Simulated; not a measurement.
**Molecular dynamics, with input and output: CH₄BrClSi**

The run: molecular dynamics of CH₄BrClSi. Method and program: RKS BLYP-d3bj/6-31G*.

The geometry comes from this level: PBE0-D4/def2-TZVP. Figures and captions count atoms from 1; the log counts them from 0 in places.

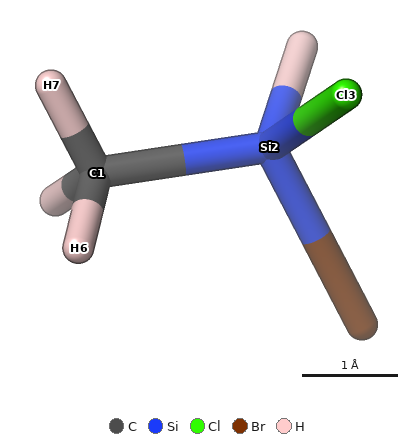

Fig. 1: The structure as given in the input (stick view, seen at a tilt; atoms are numbered from 1 in the order of the input).

### Key numbers

- outcome: finished
- mean temperature over the second half: 141 K
- trajectory: 30 steps, 15 fs
- ensemble: nvt_nose_hoover
- temperature in the input: 300 K
- time step: 0.5 fs
- potential energy (last step): −91542.6336 eV
- mean-field energy (last step): −91542.1336 eV
- dispersion energy (last step): −0.5000 eV
- SCF solution under orbital rotations (last step): stable
- largest force (length of the vector) (last step): 1.712 eV/Å
- dipole moment (last step): 2.28 D
- hardware: 4 threads of Intel Xeon, 15 GiB of memory available, shared host
- wall time: 28 s (CPU time 98 s)
- peak memory: 0.42 GiB

So short a trajectory is not equilibrated. The temperature stays far from the 300 K of the thermostat over the second half: the run isn't equilibrated.

### The input
```yaml
crystal:
  periodic: [false, false, false]
  atoms:
    - {symbol: C, position_ang: [-0.267997, 0.986400, 0.127643]}
    - {symbol: Si, position_ang: [0.310109, -0.733185, -0.226724]}
    - {symbol: Cl, position_ang: [1.639129, -1.329819, 1.214605]}
    - {symbol: Br, position_ang: [-1.419281, -2.119499, -0.233769]}
    - {symbol: H, position_ang: [-0.974997, 1.309721, -0.639722]}
    - {symbol: H, position_ang: [-0.762764, 1.029072, 1.099653]}
    - {symbol: H, position_ang: [0.583095, 1.671679, 0.136400]}
    - {symbol: H, position_ang: [0.984805, -0.871372, -1.533984]}
basis:
  gaussian: {orbitals: "6-31G*"}
hamiltonian: {xc: {name: BLYP}, dispersion: d3bj}
md: {timestep: 0.5 fs, n_steps: 30, ensemble: nvt_nose_hoover, temperature: 300, initial_velocities: maxwell_boltzmann, seed: 331}
```

Launch command:
```bash
dft run in.yaml --threads 4 --pin off --events-out ev --progress --plain --max-ram 10444MiB
```

### The program's output
```
Functional definition: BLYP
  name "BLYP"
  cite "Becke, Phys. Rev. A 38, 3098 (1988) doi:10.1103/PhysRevA.38.3098"
  cite "Lee, Yang & Parr, Phys. Rev. B 37, 785 (1988) doi:10.1103/PhysRevB.37.785"
  parameter beta = 0.0042
  parameter a = 0.04918
  parameter b = 0.132
  parameter c = 0.2533
  parameter d = 0.349
  exchange = b88_x(beta = beta)
  correlation = lyp_c(a = a, b = b, c = c, d = d)
1130 factors; their error is unknown
mean field evaluation 1: about -91535.9519 eV, gradient 5.2e1 eV
mean field evaluation 2: about -91527.8180 eV, gradient 7.0e1 eV
mean field evaluation 4: about -91542.2485 eV, gradient 4.1e0 eV
mean field evaluation 8: about -91542.2894 eV, gradient 3.8e-2 eV
mean field evaluation 16: about -91542.2265 eV, gradient 4.8e-5 eV
mean field -91542.22647220 eV, -3364.1147733035 hartree, gradient 4.8e-5 eV, S^2 0.000000; 0 other end points of the search recorded, 0 dependent functions left out
the calculation of the forces begins
reference -91542.22678210 eV, -3364.1147846923 hartree; 38, 38 occupied and 58, 58 virtual orbitals, 1130 factors
md step     0: t =     0.00 fs  T =   300.0 K  F+E_penalty+E_count = -91542.72486019 eV  E_kin = 0.232668 eV  conserved = -91542.49219219 eV  (26 SCF iters)
these checks for a lower state are left out or cut short: starts, cluster_reference, orbital_swaps, neighbouring_geometries, increment
1130 factors; their error is unknown
mean field -91542.21715287 eV, -3364.1144308245 hartree, gradient 1.8e-5 eV, S^2 0.000000; 0 other end points of the search recorded, 0 dependent functions left out
the calculation of the forces begins
reference -91542.21746271 eV, -3364.1144422109 hartree; 38, 38 occupied and 58, 58 virtual orbitals, 1130 factors
md step     1: t =     0.50 fs  T =   288.8 K  F+E_penalty+E_count = -91542.71611124 eV  E_kin = 0.223978 eV  conserved = -91542.49213314 eV  (28 SCF iters)
[... from here on the SCF iterations and repeated set-up lines of each step are left out, up to the last step ...]
md step     2: t =     1.00 fs  T =   266.6 K  F+E_penalty+E_count = -91542.69865413 eV  E_kin = 0.206764 eV  conserved = -91542.49189067 eV  (28 SCF iters)
md step     3: t =     1.50 fs  T =   238.3 K  F+E_penalty+E_count = -91542.67633578 eV  E_kin = 0.184779 eV  conserved = -91542.49155885 eV  (28 SCF iters)
md step     4: t =     2.00 fs  T =   210.3 K  F+E_penalty+E_count = -91542.65435245 eV  E_kin = 0.163086 eV  conserved = -91542.49127135 eV  (29 SCF iters)
md step     5: t =     2.50 fs  T =   188.4 K  F+E_penalty+E_count = -91542.63721050 eV  E_kin = 0.146087 eV  conserved = -91542.49113402 eV  (29 SCF iters)
md step     6: t =     3.00 fs  T =   175.3 K  F+E_penalty+E_count = -91542.62710347 eV  E_kin = 0.135947 eV  conserved = -91542.49117440 eV  (29 SCF iters)
md step     7: t =     3.50 fs  T =   170.4 K  F+E_penalty+E_count = -91542.62346438 eV  E_kin = 0.132151 eV  conserved = -91542.49134061 eV  (29 SCF iters)
md step     8: t =     4.00 fs  T =   170.5 K  F+E_penalty+E_count = -91542.62372321 eV  E_kin = 0.132219 eV  conserved = -91542.49154365 eV  (29 SCF iters)
md step     9: t =     4.50 fs  T =   171.5 K  F+E_penalty+E_count = -91542.62464120 eV  E_kin = 0.132985 eV  conserved = -91542.49171124 eV  (29 SCF iters)
md step    10: t =     5.00 fs  T =   169.9 K  F+E_penalty+E_count = -91542.62346476 eV  E_kin = 0.131731 eV  conserved = -91542.49180722 eV  (28 SCF iters)
md step    11: t =     5.50 fs  T =   163.5 K  F+E_penalty+E_count = -91542.61854641 eV  E_kin = 0.126814 eV  conserved = -91542.49182570 eV  (29 SCF iters)
md step    12: t =     6.00 fs  T =   151.9 K  F+E_penalty+E_count = -91542.60950016 eV  E_kin = 0.117843 eV  conserved = -91542.49177259 eV  (28 SCF iters)
md step    13: t =     6.50 fs  T =   136.2 K  F+E_penalty+E_count = -91542.59714019 eV  E_kin = 0.105624 eV  conserved = -91542.49165523 eV  (28 SCF iters)
md step    14: t =     7.00 fs  T =   118.7 K  F+E_penalty+E_count = -91542.58335099 eV  E_kin = 0.092027 eV  conserved = -91542.49148618 eV  (29 SCF iters)
md step    15: t =     7.50 fs  T =   102.8 K  F+E_penalty+E_count = -91542.57084356 eV  E_kin = 0.079733 eV  conserved = -91542.49129524 eV  (28 SCF iters)
md step    16: t =     8.00 fs  T =    92.5 K  F+E_penalty+E_count = -91542.56264380 eV  E_kin = 0.071716 eV  conserved = -91542.49113507 eV  (28 SCF iters)
md step    17: t =     8.50 fs  T =    90.8 K  F+E_penalty+E_count = -91542.56124806 eV  E_kin = 0.070408 eV  conserved = -91542.49107026 eV  (29 SCF iters)
md step    18: t =     9.00 fs  T =    98.9 K  F+E_penalty+E_count = -91542.56762973 eV  E_kin = 0.076739 eV  conserved = -91542.49114828 eV  (27 SCF iters)
md step    19: t =     9.50 fs  T =   115.3 K  F+E_penalty+E_count = -91542.58053711 eV  E_kin = 0.089460 eV  conserved = -91542.49136742 eV  (29 SCF iters)
md step    20: t =    10.00 fs  T =   135.7 K  F+E_penalty+E_count = -91542.59655602 eV  E_kin = 0.105226 eV  conserved = -91542.49166270 eV  (28 SCF iters)
md step    21: t =    10.50 fs  T =   154.2 K  F+E_penalty+E_count = -91542.61112864 eV  E_kin = 0.119588 eV  conserved = -91542.49192500 eV  (27 SCF iters)
md step    22: t =    11.00 fs  T =   165.9 K  F+E_penalty+E_count = -91542.62023315 eV  E_kin = 0.128632 eV  conserved = -91542.49204518 eV  (27 SCF iters)
md step    23: t =    11.50 fs  T =   168.4 K  F+E_penalty+E_count = -91542.62203113 eV  E_kin = 0.130571 eV  conserved = -91542.49196956 eV  (29 SCF iters)
md step    24: t =    12.00 fs  T =   163.1 K  F+E_penalty+E_count = -91542.61767384 eV  E_kin = 0.126520 eV  conserved = -91542.49173162 eV  (28 SCF iters)
md step    25: t =    12.50 fs  T =   154.7 K  F+E_penalty+E_count = -91542.61078167 eV  E_kin = 0.119984 eV  conserved = -91542.49144295 eV  (28 SCF iters)
md step    26: t =    13.00 fs  T =   148.6 K  F+E_penalty+E_count = -91542.60575680 eV  E_kin = 0.115234 eV  conserved = -91542.49123589 eV  (28 SCF iters)
md step    27: t =    13.50 fs  T =   148.8 K  F+E_penalty+E_count = -91542.60578762 eV  E_kin = 0.115380 eV  conserved = -91542.49119065 eV  (28 SCF iters)
md step    28: t =    14.00 fs  T =   156.3 K  F+E_penalty+E_count = -91542.61162408 eV  E_kin = 0.121185 eV  conserved = -91542.49129561 eV  (29 SCF iters)
md step    29: t =    14.50 fs  T =   169.1 K  F+E_penalty+E_count = -91542.62169616 eV  E_kin = 0.131161 eV  conserved = -91542.49147409 eV  (28 SCF iters)
these checks for a lower state are left out or cut short: starts, cluster_reference, orbital_swaps, neighbouring_geometries, increment
1130 factors; their error is unknown
mean field -91542.13327969 eV, -3364.1113485422 hartree, gradient 1.9e-5 eV, S^2 0.000000; 0 other end points of the search recorded, 0 dependent functions left out
the calculation of the forces begins
reference -91542.13358874 eV, -3364.1113598996 hartree; 38, 38 occupied and 58, 58 virtual orbitals, 1130 factors
1130 factors; their error is unknown
mean field evaluation 256: about -91542.1332 eV, gradient 1.9e-1 eV
mean field -91542.13327969 eV, -3364.1113485422 hartree, gradient 1.9e-5 eV, S^2 0.000000; 1 other end points of the search recorded, 0 dependent functions left out
the calculation of the forces begins
reference -91542.13358874 eV, -3364.1113598996 hartree; 38, 38 occupied and 58, 58 virtual orbitals, 1130 factors
md step    30: t =    15.00 fs  T =   183.9 K  F+E_penalty+E_count = -91542.63324158 eV  E_kin = 0.142633 eV  conserved = -91542.49163935 eV  (26 SCF iters)
```

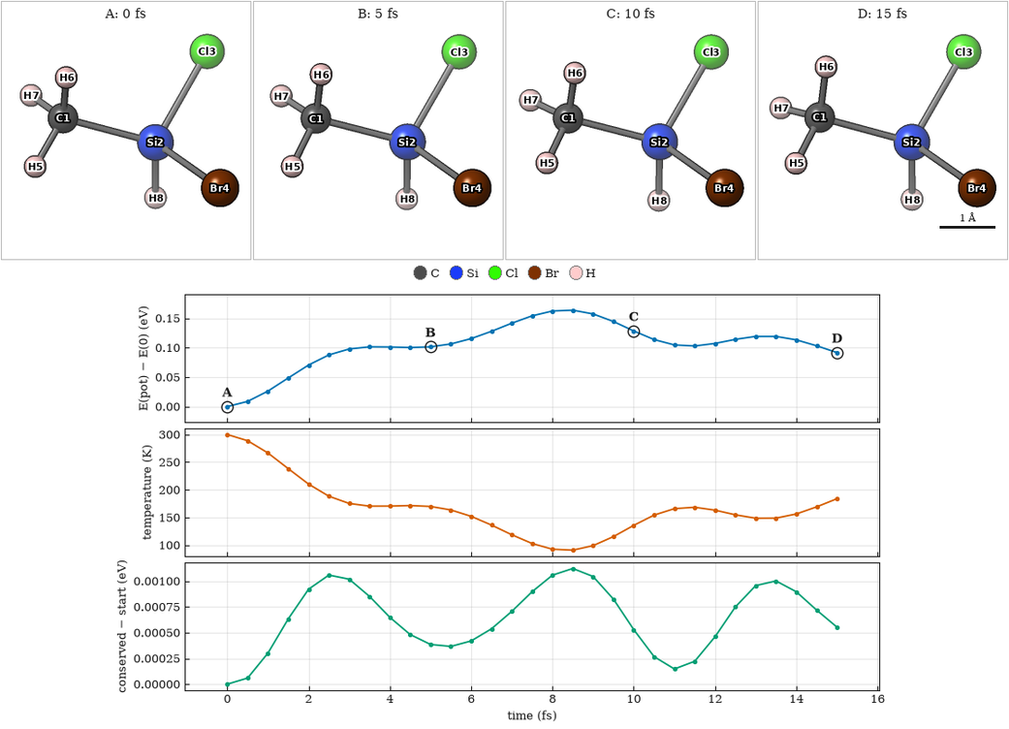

Fig. 2: Frames of the molecular dynamics (ball-and-stick, seen at a tilt) above the curves, on which the letters mark them. The trajectory kept here has 31 frames over 15 fs. The temperature starts at 300 K, ranges from 91 to 300 K and averages 141 K over the second half. The potential energy ends 0.092 eV above its first value. The conserved quantity stays within 0.0011 eV. After an unweighted best fit of the last frame on the first, the root-mean-square displacement is 0.14 Å.

```
Total energy: -91542.63355063 eV, -3364.1297331601 hartree
Atom 0 at    -0.229559     0.991757     0.127991 Å, force    -1.535942     0.507306     0.562004 eV/Å
Atom 1 at     0.302722    -0.726193    -0.220938 Å, force     0.261532    -0.054492    -0.902553 eV/Å
Atom 2 at     1.620696    -1.329963     1.212365 Å, force     0.739045    -0.278523     0.672286 eV/Å
Atom 3 at    -1.413887    -2.122689    -0.234895 Å, force    -0.686579    -0.413084     0.039710 eV/Å
Atom 4 at    -1.128730     1.239719    -0.505582 Å, force     0.417238    -0.193936     0.572323 eV/Å
Atom 5 at    -0.511954     1.016816     1.225442 Å, force     0.119191     0.335154    -0.922169 eV/Å
Atom 6 at     0.510464     1.756334    -0.103965 Å, force     0.486306     0.138627     0.140343 eV/Å
Atom 7 at     0.928873    -0.874502    -1.550854 Å, force     0.199208    -0.041053    -0.161945 eV/Å
Dipole moment:    -0.028775     0.455133    -0.132309 e Å
```

### Trajectory as extended XYZ (Å, eV, eV/Å), 12 of the 31 frames kept, from step=0 to step=30
```
8
Properties=species:S:1:pos:R:3:forces:R:3 step=0 time_fs=0.0 energy=-91542.72486 temperature=300.0
C    -0.2680    0.9864    0.1276   -0.0338   0.1348   0.0181
Si    0.3101   -0.7332   -0.2267    0.0833   0.0942  -0.4419
Cl    1.6391   -1.3298    1.2146    0.5722  -0.2054   0.5673
Br   -1.4193   -2.1195   -0.2338   -0.5874  -0.4351  -0.0358
H    -0.9750    1.3097   -0.6397   -0.2188   0.1288  -0.2170
H    -0.7628    1.0291    1.0997   -0.1534   0.0453   0.2846
H     0.5831    1.6717    0.1364    0.2361   0.2393   0.0103
H     0.9848   -0.8714   -1.5340    0.1018  -0.0019  -0.1857
8
Properties=species:S:1:pos:R:3:forces:R:3 step=3 time_fs=1.5 energy=-91542.67634 temperature=238.3
C    -0.2551    0.9830    0.1220   -1.8258  -0.2564   0.6042
Si    0.3082   -0.7317   -0.2226    0.0862  -0.0288  -0.5148
Cl    1.6352   -1.3290    1.2124    0.6502  -0.2408   0.6350
Br   -1.4179   -2.1193   -0.2339   -0.6208  -0.4388  -0.0203
H    -1.0227    1.2801   -0.6269    0.3319   0.0637   0.1654
H    -0.7494    1.0184    1.1277    0.2427   0.0063  -0.4803
H     0.5649    1.6608    0.1339    0.9592   0.9314  -0.1171
H     0.9677   -0.8666   -1.5316    0.1764  -0.0365  -0.2721
8
Properties=species:S:1:pos:R:3:forces:R:3 step=5 time_fs=2.5 energy=-91542.63721 temperature=188.4
C    -0.2481    0.9805    0.1187   -2.4252  -0.2258   0.8496
Si    0.3069   -0.7307   -0.2200    0.1264  -0.1111  -0.6149
Cl    1.6328   -1.3286    1.2111    0.6960  -0.2629   0.6741
Br   -1.4171   -2.1192   -0.2340   -0.6414  -0.4408  -0.0098
H    -1.0514    1.2612   -0.6169    0.6473   0.0556   0.3434
H    -0.7382    1.0113    1.1418    0.3936   0.0022  -0.7799
H     0.5631    1.6637    0.1310    1.0092   1.0346  -0.1922
H     0.9584   -0.8638   -1.5331    0.1940  -0.0517  -0.2703
8
Properties=species:S:1:pos:R:3:forces:R:3 step=8 time_fs=4.0 energy=-91542.62372 temperature=170.5
C    -0.2413    0.9765    0.1151   -2.1002   0.3728   1.0000
Si    0.3051   -0.7293   -0.2166    0.2464  -0.2263  -0.8453
Cl    1.6295   -1.3280    1.2095    0.7533  -0.2920   0.7234
Br   -1.4160   -2.1192   -0.2341   -0.6708  -0.4445   0.0059
H    -1.0823    1.2340   -0.5957    0.8575   0.1250   0.3713
H    -0.7143    1.0009    1.1488    0.4105   0.0276  -0.7972
H     0.5771    1.6854    0.1230    0.3308   0.4995  -0.2816
H     0.9477   -0.8606   -1.5401    0.1724  -0.0622  -0.1764
8
Properties=species:S:1:pos:R:3:forces:R:3 step=11 time_fs=5.5 energy=-91542.61855 temperature=163.5
C    -0.2381    0.9732    0.1133   -0.9532   1.0830   0.8713
Si    0.3035   -0.7281   -0.2138    0.4061  -0.3160  -1.1281
Cl    1.6267   -1.3277    1.2084    0.7960  -0.3148   0.7609
Br   -1.4151   -2.1193   -0.2343   -0.6974  -0.4478   0.0204
H    -1.0953    1.2096   -0.5670    0.6780   0.2728   0.1134
H    -0.6818    0.9911    1.1395    0.2060   0.0808  -0.3080
H     0.5979    1.7175    0.1091   -0.5501  -0.2961  -0.3162
H     0.9408   -0.8586   -1.5508    0.1146  -0.0620  -0.0137
8
Properties=species:S:1:pos:R:3:forces:R:3 step=14 time_fs=7.0 energy=-91542.58335 temperature=118.7
C    -0.2366    0.9718    0.1131    0.2446   1.3979   0.5267
Si    0.3022   -0.7271   -0.2120    0.5487  -0.3666  -1.3866
Cl    1.6244   -1.3275    1.2078    0.8245  -0.3298   0.7858
Br   -1.4144   -2.1195   -0.2344   -0.7177  -0.4486   0.0328
H    -1.0943    1.1912   -0.5361    0.1770   0.4452  -0.3164
H    -0.6451    0.9831    1.1241   -0.1169   0.1435   0.4977
H     0.6075    1.7437    0.0884   -1.0139  -0.7841  -0.2899
H     0.9363   -0.8581   -1.5618    0.0536  -0.0575   0.1499
8
Properties=species:S:1:pos:R:3:forces:R:3 step=16 time_fs=8.0 energy=-91542.56264 temperature=92.5
C    -0.2355    0.9723    0.1135    0.7584   1.3536   0.3238
Si    0.3016   -0.7266   -0.2113    0.6095  -0.3771  -1.5104
Cl    1.6232   -1.3275    1.2076    0.8360  -0.3353   0.7948
Br   -1.4140   -2.1197   -0.2345   -0.7262  -0.4472   0.0393
H    -1.0908    1.1840   -0.5187   -0.1966   0.5280  -0.5725
H    -0.6216    0.9793    1.1187   -0.2916   0.1803   0.9472
H     0.6025    1.7525    0.0711   -1.0147  -0.8479  -0.2514
H     0.9340   -0.8584   -1.5675    0.0252  -0.0545   0.2293
8
Properties=species:S:1:pos:R:3:forces:R:3 step=19 time_fs=9.5 energy=-91542.58054 temperature=115.3
C    -0.2328    0.9749    0.1145    0.6275   0.9680   0.3317
Si    0.3010   -0.7261   -0.2112    0.6316  -0.3601  -1.5898
Cl    1.6217   -1.3276    1.2077    0.8422  -0.3371   0.7959
Br   -1.4136   -2.1201   -0.2346   -0.7303  -0.4418   0.0461
H    -1.0898    1.1826   -0.5030   -0.4896   0.5243  -0.6713
H    -0.5916    0.9770    1.1276   -0.3347   0.2251   1.0042
H     0.5776    1.7511    0.0408   -0.5593  -0.5265  -0.1935
H     0.9310   -0.8598   -1.5719    0.0126  -0.0519   0.2767
8
Properties=species:S:1:pos:R:3:forces:R:3 step=22 time_fs=11.0 energy=-91542.62023 temperature=165.9
C    -0.2290    0.9793    0.1163   -0.6033   0.2940   0.6824
Si    0.3010   -0.7258   -0.2124    0.5745  -0.3074  -1.5293
Cl    1.6208   -1.3280    1.2084    0.8342  -0.3315   0.7815
Br   -1.4134   -2.1207   -0.2347   -0.7250  -0.4335   0.0494
H    -1.0984    1.1922   -0.5012   -0.2918   0.3455  -0.3493
H    -0.5685    0.9796    1.1570   -0.1488   0.2674   0.3145
H     0.5413    1.7391    0.0062    0.3214   0.2170  -0.1785
H     0.9283   -0.8623   -1.5705    0.0387  -0.0515   0.2292
8
Properties=species:S:1:pos:R:3:forces:R:3 step=25 time_fs=12.5 energy=-91542.61078 temperature=154.7
C    -0.2264    0.9842    0.1192   -1.9125  -0.2455   0.9946
Si    0.3014   -0.7258   -0.2148    0.4639  -0.2261  -1.3460
Cl    1.6203   -1.3286    1.2095    0.8109  -0.3181   0.7519
Br   -1.4134   -2.1213   -0.2348   -0.7133  -0.4248   0.0493
H    -1.1130    1.2092   -0.5065    0.1282   0.0891   0.1379
H    -0.5485    0.9880    1.1929    0.0543   0.3080  -0.5006
H     0.5118    1.7316   -0.0324    1.0732   0.8685  -0.1893
H     0.9265   -0.8660   -1.5643    0.0953  -0.0512   0.1022
8
Properties=species:S:1:pos:R:3:forces:R:3 step=27 time_fs=13.5 energy=-91542.60579 temperature=148.8
C    -0.2264    0.9873    0.1222   -2.1796  -0.1805   0.9914
Si    0.3018   -0.7259   -0.2170    0.3789  -0.1618  -1.1779
Cl    1.6203   -1.3291    1.2105    0.7868  -0.3048   0.7242
Br   -1.4136   -2.1218   -0.2348   -0.7035  -0.4198   0.0470
H    -1.1218    1.2219   -0.5091    0.3404  -0.0604   0.3970
H    -0.5348    0.9971    1.2121    0.1265   0.3269  -0.8464
H     0.5039    1.7360   -0.0603    1.1099   0.8496  -0.1287
H     0.9264   -0.8690   -1.5587    0.1405  -0.0493  -0.0067
8
Properties=species:S:1:pos:R:3:forces:R:3 step=30 time_fs=15.0 energy=-91542.63324 temperature=183.9
C    -0.2296    0.9918    0.1280   -1.5359   0.5073   0.5620
Si    0.3027   -0.7262   -0.2209    0.2615  -0.0545  -0.9026
Cl    1.6207   -1.3300    1.2124    0.7390  -0.2785   0.6723
Br   -1.4139   -2.1227   -0.2349   -0.6866  -0.4131   0.0397
H    -1.1287    1.2397   -0.5056    0.4172  -0.1939   0.5723
H    -0.5120    1.0168    1.2254    0.1192   0.3352  -0.9222
H     0.5105    1.7563   -0.1040    0.4863   0.1386   0.1403
H     0.9289   -0.8745   -1.5509    0.1992  -0.0411  -0.1619
```
